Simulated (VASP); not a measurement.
# Which magnetic order does FeGe take?, part 2 of 6

Is FeGe a ferromagnet or an antiferromagnet at this level? The start is a cell from a database of measured crystal structures.

VASP 6.6.1, plane waves and PAW; the level of theory is named at each step.

So far: The starting structure; Relax in the ferromagnetic state.

The database entry behind the starting cell differs from later determinations by our own check (about 0.2 % short), so it need not match the best structure at ambient conditions.

**2. Relax in the ferromagnetic state (continued)**

Level of this step: PBE, DFT+U (Fe d 3 eV), spin-polarised from a ferromagnetic start; plane waves and PAW (Ge, Fe) (VASP).

From OUTCAR (step 2):

```text
ion  position               nearest neighbor table
   1  0.158  0.342  0.658-   5 2.38   8 2.44   7 2.44   6 2.44   7 2.64   8 2.64   6 2.64   2 2.90
                             2 2.90   3 2.90   4 2.90   3 2.90   4 2.90
   2  0.342  0.658  0.158-   6 2.38   7 2.44   5 2.44   8 2.44   5 2.64   7 2.64   8 2.64   1 2.90
                             1 2.90   3 2.90   3 2.90   4 2.90   4 2.90
   3  0.658  0.158  0.342-   7 2.38   6 2.44   5 2.44   8 2.44   6 2.64   5 2.64   8 2.64   1 2.90
                             4 2.90   2 2.90   2 2.90   1 2.90   4 2.90
   4  0.842  0.842  0.842-   8 2.38   5 2.44   7 2.44   6 2.44   6 2.64   5 2.64   7 2.64   2 2.90
                             3 2.90   1 2.90   3 2.90   1 2.90   2 2.90
   5  0.865  0.635  0.365-   1 2.38   4 2.44   3 2.44   2 2.44   3 2.64   4 2.64   2 2.64   6 2.87
                             6 2.87   8 2.87   8 2.87   7 2.87   7 2.87
   6  0.635  0.365  0.865-   2 2.38   3 2.44   1 2.44   4 2.44   1 2.64   3 2.64   4 2.64   5 2.87
                             5 2.87   7 2.87   7 2.87   8 2.87   8 2.87
   7  0.365  0.865  0.635-   3 2.38   2 2.44   1 2.44   4 2.44   2 2.64   1 2.64   4 2.64   8 2.87
                             6 2.87   6 2.87   8 2.87   5 2.87   5 2.87
   8  0.135  0.135  0.135-   4 2.38   1 2.44   3 2.44   2 2.44   2 2.64   1 2.64   3 2.64   5 2.87
                             7 2.87   7 2.87   5 2.87   6 2.87   6 2.87

  LATTYP: Found a simple cubic cell.
 ALAT       =     4.6890000000

 Subroutine GETGRP returns: Found 12 space group operations
 (whereof  3 operations were pure point group operations)

The static configuration has the point symmetry C_3 .
 The point group associated with its full space group is T   .

 Found     11 irreducible k-points:

   k-points           NKPTS =     11   k-points in BZ     NKDIM =     11   number of bands    NBANDS=     43

   dimension x,y,z NGX =    24 NGY =   24 NGZ =   24
   dimension x,y,z NGXF=    48 NGYF=   48 NGZF=   48

   ENCUT  =  350.0 eV  25.72 Ry    5.07 a.u.   7.15  7.15  7.15*2*pi/ulx,y,z

   NELECT =      48.0000    total number of electrons

 k-points in reciprocal lattice and weights: Automatic mesh
   0.00000000  0.00000000  0.00000000       0.016
   0.25000000  0.00000000  0.00000000       0.094
   0.50000000  0.00000000  0.00000000       0.047
   0.25000000  0.25000000  0.00000000       0.188
   0.50000000  0.25000000  0.00000000       0.094
  -0.25000000  0.50000000  0.00000000       0.094
   0.50000000  0.50000000  0.00000000       0.047
   0.25000000  0.25000000  0.25000000       0.125
   0.50000000  0.25000000  0.25000000       0.188
   0.50000000  0.50000000  0.25000000       0.094
   0.50000000  0.50000000  0.50000000       0.016

atom =   5  type =  2  l = 2

 onsite density matrix

spin component  1

  0.8943 -0.0134  0.0032  0.0134  0.0029
 -0.0134  0.8943 -0.0041  0.0134  0.0013
  0.0032 -0.0041  0.9029 -0.0009 -0.0000
  0.0134  0.0134 -0.0009  0.8943  0.0042
  0.0029  0.0013 -0.0000  0.0042  0.9029

spin component  2

  0.5099  0.0610 -0.0113 -0.0610 -0.0288
  0.0610  0.5099  0.0306 -0.0610  0.0046
 -0.0113  0.0306  0.1678  0.0193  0.0000
 -0.0610 -0.0610  0.0193  0.5099 -0.0242
 -0.0288  0.0046  0.0000 -0.0242  0.1678

 occupancies and eigenvectors

  o =  0.1628  v =  0.0000  0.0000  0.0000  0.0000  0.0000  0.0103  0.0874 -0.8838  0.0977  0.4489      0.0000  0.0000  0.0000  0.0000  0.0000  0.0000  0.0000  0.0000  0.0000  0.0000
  o =  0.1628  v =  0.0000  0.0000  0.0000  0.0000  0.0000 -0.1069  0.0624 -0.4489 -0.0445 -0.8838      0.0000  0.0000  0.0000  0.0000  0.0000  0.0000  0.0000  0.0000  0.0000  0.0000
  o =  0.4539  v =  0.0000  0.0000  0.0000  0.0000  0.0000  0.0678 -0.7324 -0.1260 -0.6646  0.0376      0.0000  0.0000  0.0000  0.0000  0.0000  0.0000  0.0000  0.0000  0.0000  0.0000
  o =  0.4539  v =  0.0000  0.0000  0.0000  0.0000  0.0000 -0.8066  0.3446  0.0376 -0.4620  0.1260      0.0000  0.0000  0.0000  0.0000  0.0000  0.0000  0.0000  0.0000  0.0000  0.0000
  o =  0.6319  v =  0.0000  0.0000  0.0000  0.0000  0.0000 -0.5774 -0.5774  0.0000  0.5774  0.0000      0.0000  0.0000  0.0000  0.0000  0.0000  0.0000  0.0000  0.0000  0.0000  0.0000
  o =  0.8676  v =  0.5774  0.5774 -0.0000 -0.5774  0.0000  0.0000  0.0000  0.0000  0.0000  0.0000      0.0000  0.0000  0.0000  0.0000  0.0000  0.0000  0.0000  0.0000  0.0000  0.0000
  o =  0.8995  v = -0.2503 -0.1930 -0.1175 -0.4432  0.8306  0.0000  0.0000  0.0000  0.0000  0.0000      0.0000  0.0000  0.0000  0.0000  0.0000  0.0000  0.0000  0.0000  0.0000  0.0000
  o =  0.8995  v = -0.3673  0.4004  0.8306  0.0331  0.1175  0.0000  0.0000  0.0000  0.0000  0.0000      0.0000  0.0000  0.0000  0.0000  0.0000  0.0000  0.0000  0.0000  0.0000  0.0000
  o =  0.9111  v = -0.6682  0.2038 -0.3122 -0.4644 -0.4460  0.0000  0.0000  0.0000  0.0000  0.0000      0.0000  0.0000  0.0000  0.0000  0.0000  0.0000  0.0000  0.0000  0.0000  0.0000
  o =  0.9111  v = -0.1505  0.6539 -0.4460  0.5034  0.3122  0.0000  0.0000  0.0000  0.0000  0.0000      0.0000  0.0000  0.0000  0.0000  0.0000  0.0000  0.0000  0.0000  0.0000  0.0000

atom =   6  type =  2  l = 2

 onsite density matrix

spin component  1

  0.8943  0.0134  0.0032 -0.0134  0.0029
  0.0134  0.8943  0.0041  0.0134 -0.0013
  0.0032  0.0041  0.9029  0.0009 -0.0000
 -0.0134  0.0134  0.0009  0.8943 -0.0042
  0.0029 -0.0013 -0.0000 -0.0042  0.9029

spin component  2

  0.5099 -0.0610 -0.0113  0.0610 -0.0288
 -0.0610  0.5099 -0.0306 -0.0610 -0.0046
 -0.0113 -0.0306  0.1678 -0.0193 -0.0000
  0.0610 -0.0610 -0.0193  0.5099  0.0242
 -0.0288 -0.0046 -0.0000  0.0242  0.1678

 occupancies and eigenvectors

  o =  0.1628  v =  0.0000  0.0000  0.0000  0.0000  0.0000 -0.1040 -0.0287 -0.1192  0.0753 -0.9841      0.0000  0.0000  0.0000  0.0000  0.0000  0.0000  0.0000  0.0000  0.0000  0.0000
  o =  0.1628  v =  0.0000  0.0000  0.0000  0.0000  0.0000 -0.0269 -0.1035 -0.9841 -0.0766  0.1192      0.0000  0.0000  0.0000  0.0000  0.0000  0.0000  0.0000  0.0000  0.0000  0.0000
  o =  0.4539  v =  0.0000  0.0000  0.0000  0.0000  0.0000  0.3080  0.8022 -0.1315  0.4942 -0.0022      0.0000  0.0000  0.0000  0.0000  0.0000  0.0000  0.0000  0.0000  0.0000  0.0000
  o =  0.4539  v =  0.0000  0.0000  0.0000  0.0000  0.0000 -0.7485 -0.1075 -0.0022  0.6410  0.1315      0.0000  0.0000  0.0000  0.0000  0.0000  0.0000  0.0000  0.0000  0.0000  0.0000
  o =  0.6319  v =  0.0000  0.0000  0.0000  0.0000  0.0000  0.5774 -0.5774 -0.0000  0.5774  0.0000      0.0000  0.0000  0.0000  0.0000  0.0000  0.0000  0.0000  0.0000  0.0000  0.0000
[...]
-0.0134 -0.0134 -0.0009  0.8943  0.0042
 -0.0029 -0.0013 -0.0000  0.0042  0.9029

spin component  2

  0.5099  0.0610  0.0113  0.0610  0.0288
  0.0610  0.5099 -0.0306  0.0610 -0.0046
  0.0113 -0.0306  0.1678  0.0193 -0.0000
  0.0610  0.0610  0.0193  0.5099 -0.0242
  0.0288 -0.0046 -0.0000 -0.0242  0.1678

 occupancies and eigenvectors

  o =  0.1628  v =  0.0000  0.0000  0.0000  0.0000  0.0000  0.0552 -0.1074 -0.9777  0.0522 -0.1636      0.0000  0.0000  0.0000  0.0000  0.0000  0.0000  0.0000  0.0000  0.0000  0.0000
  o =  0.1628  v =  0.0000  0.0000  0.0000  0.0000  0.0000  0.0921  0.0017  0.1636 -0.0938 -0.9777      0.0000  0.0000  0.0000  0.0000  0.0000  0.0000  0.0000  0.0000  0.0000  0.0000
  o =  0.4539  v =  0.0000  0.0000  0.0000  0.0000  0.0000  0.6757  0.0481 -0.0273 -0.7238  0.1286      0.0000  0.0000  0.0000  0.0000  0.0000  0.0000  0.0000  0.0000  0.0000  0.0000
  o =  0.4539  v =  0.0000  0.0000  0.0000  0.0000  0.0000  0.4457 -0.8080  0.1286  0.3623  0.0273      0.0000  0.0000  0.0000  0.0000  0.0000  0.0000  0.0000  0.0000  0.0000  0.0000
  o =  0.6319  v =  0.0000  0.0000  0.0000  0.0000  0.0000  0.5774  0.5774 -0.0000  0.5774 -0.0000      0.0000  0.0000  0.0000  0.0000  0.0000  0.0000  0.0000  0.0000  0.0000  0.0000
  o =  0.8676  v =  0.5774  0.5774 -0.0000  0.5774 -0.0000  0.0000  0.0000  0.0000  0.0000  0.0000      0.0000  0.0000  0.0000  0.0000  0.0000  0.0000  0.0000  0.0000  0.0000  0.0000
  o =  0.8995  v =  0.3424  0.0743  0.1176 -0.4167  0.8306  0.0000  0.0000  0.0000  0.0000  0.0000      0.0000  0.0000  0.0000  0.0000  0.0000  0.0000  0.0000  0.0000  0.0000  0.0000
  o =  0.8995  v =  0.2835 -0.4382  0.8306  0.1548 -0.1176  0.0000  0.0000  0.0000  0.0000  0.0000      0.0000  0.0000  0.0000  0.0000  0.0000  0.0000  0.0000  0.0000  0.0000  0.0000
  o =  0.9111  v =  0.6199 -0.0577 -0.2084 -0.5622 -0.5029  0.0000  0.0000  0.0000  0.0000  0.0000      0.0000  0.0000  0.0000  0.0000  0.0000  0.0000  0.0000  0.0000  0.0000  0.0000
  o =  0.9111  v = -0.2913  0.6825  0.5029 -0.3912 -0.2084  0.0000  0.0000  0.0000  0.0000  0.0000      0.0000  0.0000  0.0000  0.0000  0.0000  0.0000  0.0000  0.0000  0.0000  0.0000

 average (electrostatic) potential at core
       1 -30.3870       2 -30.3870       3 -30.3870       4 -30.3870       5 -43.0948
       6 -43.0948       7 -43.0948       8 -43.0948

 E-fermi :   6.3471

 spin component 1
 k-point     1 :       0.0000    0.0000    0.0000
  band No.  band energies     occupation
    ...
     23       3.7050      1.00000
     24       3.7050      1.00000
     25       3.8333      1.00000
     26       3.8333      1.00000
     27       3.8333      1.00000
     28       6.8509      0.00000
     29       6.8509      0.00000
     30       6.8509      0.00000
     31       7.9472      0.00000
     32       7.9472      0.00000
    ...

 k-point     2 :       0.2500    0.0000    0.0000
  band No.  band energies     occupation
    ...
     25       3.7811      1.00000
     26       3.9254      1.00000
     27       5.6422      1.00000
     28       5.7665      1.00000
     29       6.1174      1.00000
     30       6.4279      0.01112
     31       6.7367      0.00000
     32       8.5117      0.00000
     33       9.0627      0.00000
     34       9.1355      0.00000
    ...

 k-point     3 :       0.5000    0.0000    0.0000
  band No.  band energies     occupation
    ...
     26       3.9241      1.00000
     27       5.4080      1.00000
     28       5.4080      1.00000
     29       5.7278      1.00000
     30       5.7278      1.00000
     31       8.7209      0.00000
     32       8.7209      0.00000
     33       9.3925      0.00000
     34       9.3925      0.00000
     35       9.8242      0.00000
    ...

 k-point     4 :       0.2500    0.2500    0.0000
  band No.  band energies     occupation
    ...
     25       3.9502      1.00000
     26       4.1823      1.00000
     27       5.4327      1.00000
     28       5.5364      1.00000
     29       6.1797      1.00000
     30       6.9046      0.00000
     31       7.0894      0.00000
     32       7.8336      0.00000
     33       8.6711      0.00000
     34       9.1310      0.00000
    ...

 k-point     5 :       0.5000    0.2500    0.0000
  band No.  band energies     occupation
    ...
     24       3.5081      1.00000
     25       4.0083      1.00000
     26       4.0083      1.00000
     27       5.1731      1.00000
     28       5.1731      1.00000
     29       6.9545      0.00000
     30       6.9545      0.00000
     31       7.3103      0.00000
     32       7.3103      0.00000
     33       8.6948      0.00000
    ...

 k-point     6 :      -0.2500    0.5000    0.0000
  band No.  band energies     occupation
    ...
     24       3.4815      1.00000
     25       4.0254      1.00000
     26       4.0254      1.00000
     27       5.4079      1.00000
     28       5.4079      1.00000
     29       6.8115      0.00000
     30       6.8115      0.00000
     31       7.3643      0.00000
     32       7.3643      0.00000
     33       8.5625      0.00000
    ...

  Total       -0.0727512     -0.0727512     -0.0727512      0.0000000      0.0000000      0.0000000
  in kB       -1.0286530     -1.0286530     -1.0286530      0.0000000      0.0000000      0.0000000
  external PRESSURE =      -1.0286530 kB  Pullay stress =       0.0000000 kB

  energy-cutoff  :      350.00
  volume of cell :      113.31
      direct lattice vectors                 reciprocal lattice vectors
     4.839054935  0.000000000  0.000000000     0.206651921 -0.000000000 -0.000000000
     0.000000000  4.839054935  0.000000000    -0.000000000  0.206651921 -0.000000000
     0.000000000  0.000000000  4.839054935    -0.000000000 -0.000000000  0.206651921

 POSITION                                       TOTAL-FORCE (eV/Angst)
 -----------------------------------------------------------------------------------
      0.74906      1.67047      3.16859         0.008788     -0.008788      0.008788
      1.67047      3.16859      0.74906        -0.008788      0.008788      0.008788
      3.16859      0.74906      1.67047         0.008788      0.008788     -0.008788
      4.08999      4.08999      4.08999        -0.008788     -0.008788     -0.008788
      4.19505      3.06353      1.77553         0.008111     -0.008111      0.008111
      3.06353      1.77553      4.19505        -0.008111      0.008111      0.008111
      1.77553      4.19505      3.06353         0.008111      0.008111     -0.008111
      0.64400      0.64400      0.64400        -0.008111     -0.008111     -0.008111
 -----------------------------------------------------------------------------------
    total drift:                               -0.000001     -0.000000      0.000000

  FREE ENERGIE OF THE ION-ELECTRON SYSTEM (eV)
  ---------------------------------------------------
  free  energy   TOTEN  =       -41.1383529564 eV

  energy  without entropy=      -41.1342087470  energy(sigma->0) =      -41.13628085

 reached required accuracy - stopping structural energy minimisation

 total charge
# of ion       s       p       d       tot
------------------------------------------
    1        1.152   1.163   0.102   2.417
    2        1.152   1.163   0.102   2.417
    3        1.152   1.163   0.102   2.417
    4        1.152   1.163   0.102   2.417
    5        0.358   0.432   6.328   7.118
    6        0.358   0.432   6.328   7.118
    7        0.358   0.432   6.328   7.118
    8        0.358   0.432   6.328   7.118
--------------------------------------------------
tot          6.042   6.378  25.719  38.140

 magnetization (x)
# of ion       s       p       d       tot
------------------------------------------
    1        0.004  -0.147  -0.015  -0.158
    2        0.004  -0.147  -0.015  -0.158
    3        0.004  -0.147  -0.015  -0.158
    4        0.004  -0.147  -0.015  -0.158
    5        0.005  -0.020   2.623   2.608
    6        0.005  -0.020   2.623   2.608
    7        0.005  -0.020   2.623   2.608
    8        0.005  -0.020   2.623   2.608
--------------------------------------------------
tot          0.037  -0.671  10.434   9.800

[... 6 further parts left out ...]
```

CONTCAR:

```
FeGe
   1.00000000000000
     4.8390549350342233    0.0000000000000000    0.0000000000000000
     0.0000000000000000    4.8390549350342233    0.0000000000000000
     0.0000000000000000    0.0000000000000000    4.8390549350342233
  Ge              Fe
     4     4
Direct
     0.1547948861059854    0.3452051138940146    0.6547948861059855
     0.3452051138940146    0.6547948861059855    0.1547948861059854
     0.6547948861059855    0.1547948861059854    0.3452051138940146
     0.8452051138940145    0.8452051138940145    0.8452051138940145
     0.8669156896803072    0.6330843103196928    0.3669156896803071
     0.6330843103196928    0.3669156896803071    0.8669156896803072
     0.3669156896803071    0.8669156896803072    0.6330843103196928
     0.1330843103196929    0.1330843103196929    0.1330843103196929
```

The magnetic state follows from one typed start and may not be the lowest. The k-mesh is coarse for a metal. A U on the itinerant d states of such a compound is hard to justify; it moves the bands at the Fermi level and favours large moments. After so large a change of volume the plane waves of the start cell no longer fit, so the final stress carries a basis-set error. The data set Ge keeps the semicore shell frozen, which is cheaper and a little less accurate. The run keeps the 12 symmetry operations of its start, so it cannot find a distortion of lower symmetry.

The steps of the relaxation:

```
step  energy less that of the first step (eV)  largest force (eV/Å)  pressure (GPa)  volume (Å³)
   1                                   0.0000                0.3962           12.92       103.10
   2                                  -0.3541                0.2277           -2.71       116.00
   3                                  -0.3784                0.1850           -0.04       113.10
   4                                  -0.3783                0.1889           -0.24       113.30
   5                                  -0.3854                0.1179            0.03       113.31
   6                                  -0.3892                0.0223            0.18       113.31
   7                                  -0.3892                0.0152           -0.10       113.31
```

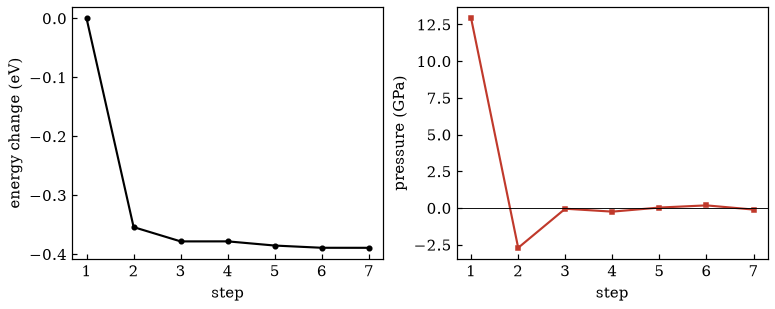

Energy and pressure along the relaxation.

```
conventional cell, symmetrised  before  after  change
                         a (Å)   4.689  4.839  +3.2 %
                         b (Å)   4.689  4.839  +3.2 %
                         c (Å)   4.689  4.839  +3.2 %
              volume (Å³/atom)   12.89  14.16  +9.9 %
```

The atoms that moved most (Å, as changes of fractional coordinates times the final cell):

```
atom      dx      dy      dz  length
 Ge4   0.016   0.016   0.016   0.027
 Ge1  -0.016   0.016  -0.016   0.027
 Ge2   0.016  -0.016  -0.016   0.027
 Ge3  -0.016  -0.016   0.016   0.027
 Fe5   0.009  -0.009   0.009   0.016
 Fe6  -0.009   0.009   0.009   0.016
 Fe7   0.009   0.009  -0.009   0.016
 Fe8  -0.009  -0.009  -0.009   0.016
```

The relaxed structure:

```xyz
8
Lattice="4.8391 0.0000 0.0000 0.0000 4.8391 0.0000 0.0000 0.0000 4.8391" Properties=species:S:1:pos:R:3 pbc="T T T"
Ge    0.7491    1.6705    3.1686
Ge    1.6705    3.1686    0.7491
Ge    3.1686    0.7491    1.6705
Ge    4.0900    4.0900    4.0900
Fe    4.1951    3.0635    1.7755
Fe    3.0635    1.7755    4.1951
Fe    1.7755    4.1951    3.0635
Fe    0.6440    0.6440    0.6440
```

This step gave:

```yaml
electronic_cycles: 53
electrons: 48
free_energy_toten: -41.14 eV
energy_at_zero_smearing: -41.14 eV
fermi_energy: 6.347 eV
moment_of_the_cell_from_the_last_line_of_the_log: 9.16 μB
metallic: yes
```

Spin moment in the PAW sphere by atom:

```
atom  spin moment in the PAW sphere (μB)
 Ge1                               -0.16
 Ge2                               -0.16
 Ge3                               -0.16
 Ge4                               -0.16
 Fe5                                2.61
 Fe6                                2.61
 Fe7                                2.61
 Fe8                                2.61
```

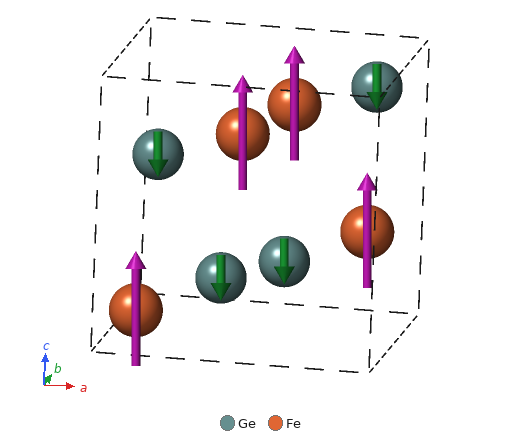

Spin moment in the PAW sphere as arrows, the longest 2.61 μB. Up and down stand for the sign. Arrows give size and sign along the axis of quantisation, drawn up and down the page. Each arrow also spans its atom, so small moments look longer than they are. The two directions have two colours.

The run ended after 7 ionic steps, 0.389 eV below its first step, once forces and stress met EDIFFG = -0.02.

Wall times in the study that this comes from, which may hold more runs than are used here (VASP, FeGe, 8 atoms, cutoff 350 eV), all on 1 MPI rank of Intel Xeon 6975P-C (Granite Rapids), shared host:

| run | level | k-mesh | runs | wall time |
| --- | --- | --- | --- | --- |
| cell relaxation | PBE+U, spin-polarised | 4×4×4 | 1 | 1.9 min |
| SCF | PBE+U, spin-polarised | 4×4×4 | 3 | 46 s to 2 min each |
| SCF | PBE+U | 4×4×4 | 1 | 19 s |
| SCF | PBE+U, spin-polarised | 2×2×2 | 1 | 39 s |

[end of part 2 of 6]

[Lines on the potential files, build, host, timing and source positions are cut from VASP's logs without a mark.]

[Logs are printed without paths, hosts, clocks, repeated set-up lines and the standing remarks that a program may print on its own settings, such as how far it seeks lower states.]

[Hosts, paths, dates, database ids (printed as entryN), source tags and the programs' standing remarks are cut or masked in the printed files.]

[Runs that stopped without an error message from VASP are left out.]

[In band tables of VASP the shares of atoms and orbitals are scaled to a sum of 1 inside the atoms' spheres.]
